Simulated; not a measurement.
# CaZn2Sb2: other elements on the same sites, part 2 of 3

Aim: put other elements on the sites of CaZn2Sb2 (Ca → Cd), relax each crystal within the symmetry of the start, and see how size, gap and stability follow.

DFT PBEsol, scalar-relativistic, plane waves, PAW.

### 4 Rough relaxation on the coarse mesh (Zn2CdSb2)

File input.yaml:

```yaml
crystal:
  lattice:
    - [4.2732129239, 0.0, 0.0]
    - [-2.136606462, 3.7007109478, 0.0]
    - [0.0, 0.0, 7.1137123216]
  atoms:
    - { symbol: Cd, position: [0.0, 0.0, 0.0] }
    - { symbol: Zn, position: [0.3333333333, 0.6666666667, 0.6323954302] }
    - { symbol: Zn, position: [0.6666666667, 0.3333333333, 0.3676045698] }
    - { symbol: Sb, position: [0.3333333333, 0.6666666667, 0.2565590869] }
    - { symbol: Sb, position: [0.6666666667, 0.3333333333, 0.7434409131] }
basis:
  ecutwfc: 420
kpoints:
  mp_grid: { grid: [6, 6, 4] }
hamiltonian:
  xc: pbesol
scf:
  occupations: { method: gaussian, width: 0.1 }
output:
  forces: true
  stress: true
  eigenvalues: true
relax:
  adjacent_minimum: "off"
  f_tol: 0.05
  max_steps: 60
  cell: { stress_tol: 0.5 }
```

The run is started by

```
$ dft run input.yaml --threads 1 --pin off --max-ram 2560MiB --backend cpu --events-out ev --progress --plain --runs-dir out
```

Log:

```text
Warning: RAYON_NUM_THREADS=1 ignored (pool sized by the plan → 1); use --threads N
Engine: dft, aarch64-unknown-linux-gnu
Pseudopotentials: kind: paw
Pseudopotential: Cd, paw, valence charge 20, recommended cutoff 420 eV (normal), Cd.paw
Pseudopotential: Zn, paw, valence charge 12, recommended cutoff 420 eV (normal), Zn.paw
Pseudopotential: Sb, paw, valence charge 15, recommended cutoff 420 eV (normal), Sb.paw
Functional definition: PBEsol
  exchange = pbesol_x
  correlation = pbesol_c
Crystal: 5 atoms, lattice volume = 112.496 Å³
Basis set: ecut = 420 eV, 2189 PW (Γ), exchange–correlation on 60×60×96 points (8 copies of the dense FFT grid, shifted against one another)
Bands: 45, of which v1, the nominal top of the filled ones, is band 37 counted from 1 (36 counted from 0)
Symmetry: 12 space group operations
Space group: P-3m1 (ITA 164), of the structure as read, at distance tolerance 4.8e-5 Å
k-points: 24 of 144
Non-local potential: Cd, projectors of the file, l = 0: 3, l = 1: 2, l = 2: 2, l = 3: 1
Non-local potential: Zn, projectors of the file, l = 0: 2, l = 1: 2, l = 2: 3, l = 3: 1
Non-local potential: Sb, projectors of the file, l = 0: 2, l = 1: 2, l = 2: 2, l = 3: 2
PAW form: soft (Blöchl's): semilocal exchange-correlation on the pseudo side does not see the compensation charge
PAW frozen core: Cd, regenerated for the run's functional, and the local potential with it (the file was generated under x = pbe(κ = 0.804, μ = 0.2195149727645171), c = pbe(β = 0.06672455060314922))
PAW frozen core: Zn, regenerated for the run's functional, and the local potential with it (the file was generated under x = pbe(κ = 0.804, μ = 0.2195149727645171), c = pbe(β = 0.06672455060314922))
PAW frozen core: Sb, regenerated for the run's functional, and the local potential with it (the file was generated under x = pbe(κ = 0.804, μ = 0.2195149727645171), c = pbe(β = 0.06672455060314922))
PAW one-centre angular grid: Cd, 590 points (default); XC on 64 Gauss nodes
PAW one-centre angular grid: Zn, 590 points (default); XC on 64 Gauss nodes
PAW one-centre angular grid: Sb, 590 points (default); XC on 64 Gauss nodes
Initial density: superposition of atomic densities (neutral atoms: chi_scale 0, normalization atom), corrected by the library's trained network
Initial wavefunctions: pseudopotential atomic-orbital guess
Functional: x = pbesol(κ = 0.804, μ = 0.12345679012345678), c = pbesol(β = 0.046)
SCF iter   1: F=—  HF=-27561.607114 eV  |F-HF|=—  |Δ(HF+E_count)|=         —  Δρ=4.81e-3  dr2=2.72e-2  ethr=1.77e-3  ⟨swp⟩=8.0  Hψ=4803  notcnv=0  defer=7
preconditioner: auto → LDOS  [insulator: Δε(μ)=0.172 eV  Ē_g=17.297 eV  σ=0.100 eV  W_gap=0.55  n_scr=34 (ndim 8)  ℏωp=28.4 eV  f_vac=0.030  D(μ)=1.00/eV (n_scr^D=2)  ε∞_Penn≈3.7  β→1.0]
SCF iter   2: F=—  HF=-27561.612615 eV  |F-HF|=—  |Δ(HF+E_count)|=   5.50e-3  Δρ=5.59e-3  dr2=3.33e-2  ethr=3.67e-5  ⟨swp⟩=2.0  Hψ=2297  notcnv=0  defer=53
SCF iter   3: F=—  HF=-27561.601202 eV  |F-HF|=—  |Δ(HF+E_count)|=   1.14e-2  Δρ=1.61e-3  dr2=1.91e-3  ethr=3.67e-5  ⟨swp⟩=2.0  Hψ=2023  notcnv=0  defer=53
SCF iter   4: F=—  HF=-27561.600361 eV  |F-HF|=—  |Δ(HF+E_count)|=   8.41e-4  Δρ=4.48e-4  dr2=1.70e-4  ethr=2.59e-6  ⟨swp⟩=2.0  Hψ=1713  notcnv=0  defer=10
SCF iter   5: F=—  HF=-27561.600297 eV  |F-HF|=—  |Δ(HF+E_count)|=   6.45e-5  Δρ=5.87e-5  dr2=4.11e-6  ethr=2.29e-7  ⟨swp⟩=2.0  Hψ=1885  notcnv=0  defer=10
SCF iter   6: F=—  HF=-27561.600277 eV  |F-HF|=—  |Δ(HF+E_count)|=   1.98e-5  Δρ=1.74e-5  dr2=2.90e-7  ethr=5.55e-9  ⟨swp⟩=2.0  Hψ=1814  notcnv=0  defer=10
SCF iter   7: F=-27561.600277 eV  HF=-27561.600277 eV  |F-HF|=1.87e-8  |Δ(HF+E_count)|=   2.42e-9  Δρ=5.72e-6  dr2=3.84e-8  ethr=1.35e-10  ⟨swp⟩=10.0  Hψ=5014  notcnv=0
SCF 1 converged in 7 iterations: F = -27561.600277 eV  dr2 = 3.84e-8
relax step   1: F+E_penalty+E_count = -27561.60027670 eV  Δ(F+E_penalty+E_count) = +0.000e0 eV  max|allowed force component| = 1.064e0 eV/Å  Δτ_max = 0.0000 Å  P = +4.602 GPa  Ω = 112.496 Å³  (7 SCF iters, dr2 threshold 1.00e-7 eV, accepted)
Crystal: 5 atoms, lattice volume = 118.931 Å³
Basis set: ecut = 420 eV, 2323 PW (Γ), exchange–correlation on 60×60×96 points (8 copies of the dense FFT grid, shifted against one another)
Initial density: handed on by an earlier stage of this run
Initial wavefunctions: those handed on with the density
iter 1 solved again at ethr=5.68e-5 eV; its pass at ethr=3.10e-3 eV (dr2=4.20e-2 eV) is discarded
SCF iter   1: F=—  HF=-27561.827550 eV  |F-HF|=—  |Δ(HF+E_count)|=         —  Δρ=6.55e-3  dr2=4.42e-2  ethr=5.68e-5  ⟨swp⟩=2.0  Hψ=5738  notcnv=0
preconditioner: auto → LDOS  [insulator: Δε(μ)=0.269 eV  Ē_g=10.471 eV  σ=0.100 eV  W_gap=0.68  n_scr=34 (ndim 8)  ℏωp=23.1 eV  f_vac=0.036  D(μ)=0.81/eV (n_scr^D=2)  ε∞_Penn≈5.9  β→1.0]
SCF iter   2: F=—  HF=-27561.840138 eV  |F-HF|=—  |Δ(HF+E_count)|=   1.26e-2  Δρ=6.98e-3  dr2=7.03e-2  ethr=5.68e-5  ⟨swp⟩=2.5  Hψ=2081  notcnv=0
SCF iter   3: F=—  HF=-27561.819465 eV  |F-HF|=—  |Δ(HF+E_count)|=   2.07e-2  Δρ=1.64e-3  dr2=2.64e-3  ethr=5.68e-5  ⟨swp⟩=2.0  Hψ=2141  notcnv=0  defer=53
SCF iter   4: F=—  HF=-27561.818721 eV  |F-HF|=—  |Δ(HF+E_count)|=   7.45e-4  Δρ=2.98e-4  dr2=1.72e-4  ethr=3.57e-6  ⟨swp⟩=2.0  Hψ=1404  notcnv=0  defer=53
SCF iter   5: F=—  HF=-27561.818706 eV  |F-HF|=—  |Δ(HF+E_count)|=   1.47e-5  Δρ=7.18e-5  dr2=6.48e-6  ethr=2.33e-7  ⟨swp⟩=2.0  Hψ=1838  notcnv=0  defer=53
SCF iter   6: F=—  HF=-27561.818706 eV  |F-HF|=—  |Δ(HF+E_count)|=   1.37e-7  Δρ=2.84e-5  dr2=5.96e-7  ethr=8.76e-9  ⟨swp⟩=2.0  Hψ=1633  notcnv=0  defer=53
SCF iter   7: F=-27561.818706 eV  HF=-27561.818706 eV  |F-HF|=4.02e-9  |Δ(HF+E_count)|=   2.04e-7  Δρ=5.96e-6  dr2=2.69e-8  ethr=6.76e-10  ⟨swp⟩=9.2  Hψ=4817  notcnv=0
SCF 2 converged in 7 iterations: F = -27561.818706 eV  dr2 = 2.69e-8
relax step   2: F+E_penalty+E_count = -27561.81870620 eV  Δ(F+E_penalty+E_count) = -2.184e-1 eV  max|allowed force component| = 3.460e-1 eV/Å  Δτ_max = 0.1440 Å  P = -0.650 GPa  Ω = 118.931 Å³  energy of the carried Pulay correction = -2.362e-3 eV  (7 SCF iters, dr2 threshold 5.00e-7 eV, accepted)
Crystal: 5 atoms, lattice volume = 117.751 Å³
Basis set: ecut = 420 eV, 2311 PW (Γ), exchange–correlation on 60×60×96 points (8 copies of the dense FFT grid, shifted against one another)
iter 1 solved again at ethr=1.70e-5 eV; its pass at ethr=3.10e-3 eV (dr2=1.26e-2 eV) is discarded
SCF iter   1: F=—  HF=-27561.871244 eV  |F-HF|=—  |Δ(HF+E_count)|=         —  Δρ=3.44e-3  dr2=1.36e-2  ethr=1.70e-5  ⟨swp⟩=2.0  Hψ=5741  notcnv=0
preconditioner: auto → LDOS  [insulator: Δε(μ)=0.194 eV  Ē_g=10.471 eV  σ=0.100 eV  W_gap=0.55  n_scr=34 (ndim 8)  ℏωp=23.2 eV  f_vac=0.026  D(μ)=0.66/eV (n_scr^D=2)  ε∞_Penn≈5.9  β→1.0]
SCF iter   2: F=—  HF=-27561.877111 eV  |F-HF|=—  |Δ(HF+E_count)|=   5.87e-3  Δρ=2.16e-3  dr2=4.15e-2  ethr=1.70e-5  ⟨swp⟩=2.6  Hψ=2086  notcnv=0  recentre
SCF iter   3: F=—  HF=-27561.869809 eV  |F-HF|=—  |Δ(HF+E_count)|=   7.30e-3  Δρ=1.41e-3  dr2=3.92e-3  ethr=1.70e-5  ⟨swp⟩=2.0  Hψ=2082  notcnv=0  defer=7
SCF iter   4: F=—  HF=-27561.869191 eV  |F-HF|=—  |Δ(HF+E_count)|=   6.18e-4  Δρ=8.09e-5  dr2=5.33e-6  ethr=5.30e-6  ⟨swp⟩=2.0  Hψ=1194  notcnv=0  defer=7
SCF iter   5: F=—  HF=-27561.869183 eV  |F-HF|=—  |Δ(HF+E_count)|=   7.81e-6  Δρ=5.92e-5  dr2=2.30e-6  ethr=6.76e-10  ⟨swp⟩=10.4  Hψ=6332  notcnv=0
SCF iter   6: F=-27561.869182 eV  HF=-27561.869182 eV  |F-HF|=1.46e-8  |Δ(HF+E_count)|=   9.58e-7  Δρ=1.25e-5  dr2=9.75e-8  ethr=6.76e-10  ⟨swp⟩=4.2  Hψ=4310  notcnv=0
SCF 3 converged in 6 iterations: F = -27561.869182 eV  dr2 = 9.75e-8
relax step   3: F+E_penalty+E_count = -27561.86918215 eV  Δ(F+E_penalty+E_count) = -5.048e-2 eV  max|allowed force component| = 1.481e-1 eV/Å  Δτ_max = 0.1087 Å  P = -0.462 GPa  Ω = 117.751 Å³  energy of the carried Pulay correction = -1.938e-3 eV  (6 SCF iters, dr2 threshold 5.00e-7 eV, accepted)
Crystal: 5 atoms, lattice volume = 116.492 Å³
Basis set: ecut = 420 eV, 2287 PW (Γ), exchange–correlation on 60×60×96 points (8 copies of the dense FFT grid, shifted against one another)
iter 1 solved again at ethr=3.12e-6 eV; its pass at ethr=3.10e-3 eV (dr2=2.31e-3 eV) is discarded
SCF iter   1: F=—  HF=-27561.881781 eV  |F-HF|=—  |Δ(HF+E_count)|=         —  Δρ=1.47e-3  dr2=2.58e-3  ethr=3.12e-6  ⟨swp⟩=1.8  Hψ=5682  notcnv=0
preconditioner: auto → LDOS  [insulator: Δε(μ)=0.170 eV  Ē_g=10.518 eV  σ=0.100 eV  W_gap=0.56  n_scr=34 (ndim 8)  ℏωp=23.3 eV  f_vac=0.025  D(μ)=0.74/eV (n_scr^D=2)  ε∞_Penn≈5.9  β→1.0]
SCF iter   2: F=—  HF=-27561.882000 eV  |F-HF|=—  |Δ(HF+E_count)|=   2.19e-4  Δρ=1.28e-3  dr2=3.09e-3  ethr=3.12e-6  ⟨swp⟩=2.0  Hψ=1805  notcnv=0
SCF iter   3: F=—  HF=-27561.881049 eV  |F-HF|=—  |Δ(HF+E_count)|=   9.51e-4  Δρ=4.07e-4  dr2=1.89e-4  ethr=3.12e-6  ⟨swp⟩=2.0  Hψ=1608  notcnv=0
SCF iter   4: F=—  HF=-27561.880998 eV  |F-HF|=—  |Δ(HF+E_count)|=   5.04e-5  Δρ=7.26e-5  dr2=7.30e-6  ethr=2.56e-7  ⟨swp⟩=2.0  Hψ=1475  notcnv=0
SCF iter   5: F=—  HF=-27561.880998 eV  |F-HF|=—  |Δ(HF+E_count)|=   2.33e-7  Δρ=4.00e-5  dr2=3.48e-6  ethr=9.87e-9  ⟨swp⟩=2.0  Hψ=1647  notcnv=0
SCF iter   6: F=-27561.880997 eV  HF=-27561.880997 eV  |F-HF|=8.91e-8  |Δ(HF+E_count)|=   7.40e-7  Δρ=8.30e-6  dr2=1.17e-7  ethr=6.76e-10  ⟨swp⟩=3.6  Hψ=4608  notcnv=0
SCF 4 converged in 6 iterations: F = -27561.880997 eV  dr2 = 1.17e-7
relax step   4: F+E_penalty+E_count = -27561.88099716 eV  Δ(F+E_penalty+E_count) = -1.182e-2 eV  max|allowed force component| = 4.393e-2 eV/Å  Δτ_max = 0.0320 Å  P = +0.179 GPa  Ω = 116.492 Å³  energy of the carried Pulay correction = -1.482e-3 eV  (6 SCF iters, dr2 threshold 5.00e-7 eV, accepted)
Basis set: ecut = 420 eV, 2287 PW (Γ), exchange–correlation on 60×60×100 points (8 copies of the dense FFT grid, shifted against one another)
Initial wavefunctions: pseudopotential atomic-orbital guess (no wavefunctions were taken with the density)
iter 1 solved again at ethr=2.35e-7 eV; its pass at ethr=3.10e-3 eV (dr2=1.74e-4 eV) is discarded
SCF iter   1: F=—  HF=-27561.882016 eV  |F-HF|=—  |Δ(HF+E_count)|=         —  Δρ=3.17e-4  dr2=3.06e-6  ethr=2.35e-7  ⟨swp⟩=3.0  Hψ=7136  notcnv=0
preconditioner: auto → LDOS  [insulator: Δε(μ)=0.170 eV  Ē_g=10.525 eV  σ=0.100 eV  W_gap=0.54  n_scr=34 (ndim 8)  ℏωp=23.3 eV  f_vac=0.027  D(μ)=0.70/eV (n_scr^D=2)  ε∞_Penn≈5.9  β→1.0]
SCF iter   2: F=—  HF=-27561.882375 eV  |F-HF|=—  |Δ(HF+E_count)|=   3.59e-4  Δρ=8.23e-5  dr2=5.07e-6  ethr=4.13e-9  ⟨swp⟩=2.0  Hψ=1968  notcnv=0
SCF iter   3: F=—  HF=-27561.882374 eV  |F-HF|=—  |Δ(HF+E_count)|=   5.89e-7  Δρ=7.53e-5  dr2=4.77e-6  ethr=4.13e-9  ⟨swp⟩=2.0  Hψ=1633  notcnv=0
SCF iter   4: F=—  HF=-27561.882372 eV  |F-HF|=—  |Δ(HF+E_count)|=   1.73e-6  Δρ=3.26e-5  dr2=7.93e-7  ethr=4.13e-9  ⟨swp⟩=2.0  Hψ=1386  notcnv=0
SCF iter   5: F=—  HF=-27561.882372 eV  |F-HF|=—  |Δ(HF+E_count)|=   3.52e-7  Δρ=6.57e-6  dr2=4.04e-8  ethr=1.07e-9  ⟨swp⟩=2.0  Hψ=1328  notcnv=0
SCF iter   6: F=-27561.882372 eV  HF=-27561.882372 eV  |F-HF|=9.35e-10  |Δ(HF+E_count)|=   1.56e-8  Δρ=8.96e-7  dr2=6.02e-10  ethr=6.76e-12  ⟨swp⟩=3.5  Hψ=4280  notcnv=0
SCF 5 converged in 6 iterations: F = -27561.882372 eV  dr2 = 6.02e-10
relax step   5: F+E_penalty+E_count = -27561.88237205 eV  Δ(F+E_penalty+E_count) = -1.375e-3 eV  max|allowed force component| = 4.364e-2 eV/Å  Δτ_max = 0.0000 Å  P = +0.172 GPa  Ω = 116.492 Å³  stress off target by 4.66e-1 GPa  SCF on the basis re-selected at this cell (its energy is not comparable with the rows above)  (6 SCF iters)
basis re-selected at this cell: Δ(F+E_penalty+E_count) = -1.375e-3 eV, ΔP = -0.007 GPa vs the last step (what re-selecting the basis moved, of the pressure what is left beyond the Pulay correction that the steps carried, after the strain that the cell walked since its last selection, with what the two solves' SCF thresholds leave and, on support functions, any second-order correction that the steps lacked; it is no measure of the basis error at this ecutwfc). The dense FFT grid was sized anew with the basis: this SCF ran on 30×30×50 points, the steps before it on 30×30×48, so part of this shift can come from that change (see relax.cell in the input reference). This SCF's stress stands 4.66e-1 GPa from its target on what of the cell is left free (relax.cell.stress_tol is 5.00e-1 GPa) and its largest allowed force component is 4.36e-2 eV/Å (relax.f_tol is 5.00e-2 eV/Å): within both
SCF converged after 6 iterations
Free energy (F): -27561.882372 eV
Harris-Foulkes:  -27561.882372 eV  (|F-HF|=9.35e-10)
Internal energy: -27561.878868 eV  (E = F + TS)
E sigma→0 (E₀):  -27561.880620 eV
Entropy (-TS):   -0.003504 eV (-0.701 meV/atom)
Fermi energy:    10.325199 eV
--- Per-component energies (eV) ---
  E_band       = -711.718442
  E_kinetic    = 1184.149951
  E_local      = -9954.911936  (includes V_loc(G=0)·N_el)
  E_nonlocal   = 1992.595597
  E_hartree    = 4452.446189
  E_xc         = -722.640494
  E_vxc        = -520.427526  (∫ρ·V_xc dr)
  E_paw        = -16593.384767  (= ΣΔE_a)
  E_vpaw       = -2318.017316  (= ΣTr[D̂ρ^β])
  E_aug_tail   = -0.000720  (compensation charges beyond the density's cutoff)
  E_ewald      = -7922.733072
  E_core_change = 2.600384  (= ΣΔE_core)
  E_smearing   = -0.003504  (= −TS)
  E_closure    = 0.000000  (closes the sum)
  Σ components = -27561.882372   (vs F -27561.882372, Δ=0.00e0)
--- Forces (eV/Å), atoms counted from 1 ---
  atom   1  Cd    -0.00000000     0.00000000     0.00000000
  atom   2  Zn    -0.00000000     0.00000000     0.01389892
  atom   3  Zn     0.00000000    -0.00000000    -0.01389892
  atom   4  Sb     0.00000000     0.00000000    -0.04363688
  atom   5  Sb    -0.00000000    -0.00000000     0.04363688
  max |Σ_I F_I| component: 1.05e-30 eV/Å
--- Stress (GPa, compression-positive) ---
        0.024911      -0.000000       0.000000
       -0.000000       0.024911      -0.000000
        0.000000      -0.000000       0.465936
  P = ⅓ Tr σ = 0.1719 GPa (1.719 kbar)
--- Band table (eV; the first three rows and the last of 24) ---
  k-point 0: bands = ["-92.4563", "-53.5460", "-53.5460", "-53.5435", "-18.4076", "-18.4066", "-18.4050", "-18.4050", "-18.4030", "-18.4030", "-18.3826", "-18.3826", "-18.3811", "-18.3811", "-1.1119", "0.2790", "1.3976", "1.3976", "1.4606", "1.5515", "1.5515", "2.6809", "2.6809", "2.6945", "2.6945", "2.8442", "2.9750", "2.9843", "2.9843", "3.1329", "3.1329", "3.8632", "9.9387", "9.9418", "9.9418", "10.6356", "10.6356", "10.8875", "11.1362", "13.7402", "13.8895", "13.8895", "14.7325", "14.7325", "15.3304"]
  k-point 1: bands = ["-92.4563", "-53.5460", "-53.5460", "-53.5435", "-18.4074", "-18.4067", "-18.4047", "-18.4047", "-18.4033", "-18.4033", "-18.3826", "-18.3826", "-18.3810", "-18.3810", "-0.9692", "-0.0129", "1.3969", "1.3969", "1.4691", "1.5518", "1.5518", "2.6813", "2.6846", "2.6846", "2.6918", "2.6918", "2.9819", "2.9819", "2.9955", "3.1352", "3.1352", "4.6044", "8.2756", "9.8958", "9.8958", "10.7548", "10.7548", "11.1357", "12.3602", "13.3442", "13.5253", "13.5253", "14.7602", "14.7602", "15.3624"]
  k-point 2: bands = ["-92.4563", "-53.5460", "-53.5460", "-53.5435", "-18.4073", "-18.4068", "-18.4040", "-18.4040", "-18.4040", "-18.4040", "-18.3827", "-18.3827", "-18.3809", "-18.3809", "-0.6382", "-0.4741", "1.3961", "1.3961", "1.4748", "1.5520", "1.5520", "2.6087", "2.6870", "2.6870", "2.6906", "2.6906", "2.9794", "2.9794", "2.9982", "3.1374", "3.1374", "5.7871", "6.7306", "9.8585", "9.8585", "10.8746", "10.8746", "11.2708", "12.4183", "13.2487", "13.2487", "14.0540", "14.6879", "14.6879", "15.0511"]
  k-point 23: bands = ["-92.4563", "-53.5462", "-53.5462", "-53.5434", "-18.4061", "-18.4061", "-18.4050", "-18.4032", "-18.4024", "-18.4024", "-18.3800", "-18.3797", "-18.3797", "-18.3792", "0.3322", "0.3322", "1.5300", "1.5300", "1.5679", "1.7562", "1.7562", "2.7272", "2.7951", "2.7951", "2.8202", "2.8246", "2.9566", "2.9566", "3.0898", "3.3096", "3.3096", "5.0939", "5.0939", "5.7993", "6.3417", "9.0184", "9.0184", "11.4121", "11.4121", "12.1330", "12.5964", "16.2449", "16.2449", "16.7096", "17.2818"]
--- Relaxed structure (4 steps of the walk, 4 accepted, 1 SCFs on fresh bases) ---
  F+E_penalty+E_count = -27561.88237205 eV   max|allowed force component| = 4.364e-2 eV/Å   (the final SCF, on the basis selected at the relaxed cell)
  cell:  # Å, volume = 116.4920 Å³
    - [4.280790276913372, 2.8918642034180463e-11, -8.719859181636798e-33]
    - [-2.1403951384817304, 3.707273128065942, -7.978363668553092e-18]
    - [1.0358182041108887e-28, -1.5336454193575646e-17, 7.340361032294869]
  atoms:
    - { symbol: Cd, position: [-2.3393168440458276e-34, -8.326745737231206e-35, 7.803401194999741e-19] }
    - { symbol: Zn, position: [0.3333333333333333, 0.6666666666666667, 0.6066293634593711] }
    - { symbol: Zn, position: [0.6666666666666667, 0.3333333333333334, 0.3933706365406287] }
    - { symbol: Sb, position: [0.3333333333333333, 0.6666666666666667, 0.23690792950485612] }
    - { symbol: Sb, position: [0.6666666666666667, 0.3333333333333334, 0.7630920704951439] }
```

Wall time 42 s (1 thread of Arm Neoverse V1, shared host); peak memory 0.45 GiB.

The steps of the relaxation:

| step | E - E(step 1) (eV/cell) | largest force component (eV/Å) | pressure (GPa) | volume (Å³) |
| --- | --- | --- | --- | --- |
| 1 | 0.0000 | 1.0637 | 4.60 | 112.50 |
| 2 | -0.2184 | 0.3460 | -0.65 | 118.93 |
| 3 | -0.2689 | 0.1481 | -0.46 | 117.75 |
| 4 | -0.2807 | 0.0439 | 0.18 | 116.49 |
| 5 | -0.2821 | 0.0436 | 0.17 | 116.49 |

Step 1 is the start. Step 5 repeats the geometry before it on a plane-wave basis chosen anew for that cell, so its energy need not be comparable with the rows above.

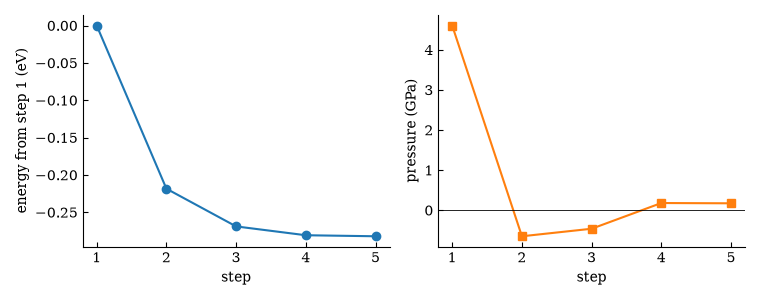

Energy and pressure along the relaxation.

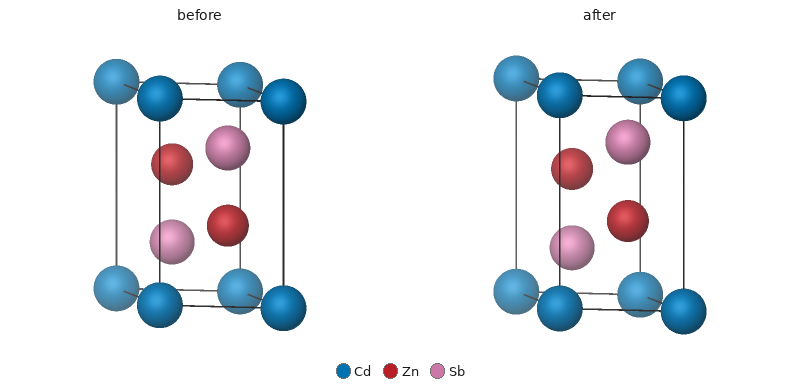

Before and after, at one scale.

|  | before | after | change |
| --- | --- | --- | --- |
| a (Å) | 4.273 | 4.281 | +0.2 % |
| b (Å) | 4.273 | 4.281 | +0.2 % |
| c (Å) | 7.114 | 7.340 | +3.2 % |
| volume (Å³/atom) | 22.50 | 23.30 | +3.6 % |
| shortest distance (Å) | 2.591 | 2.714 | +4.8 % |
| space group (0.01 Å) | P-3m1 | P-3m1 | same |

The run keeps the 12 symmetry operations of the start, so it could not have lowered the symmetry.

[end of part 2 of 3]
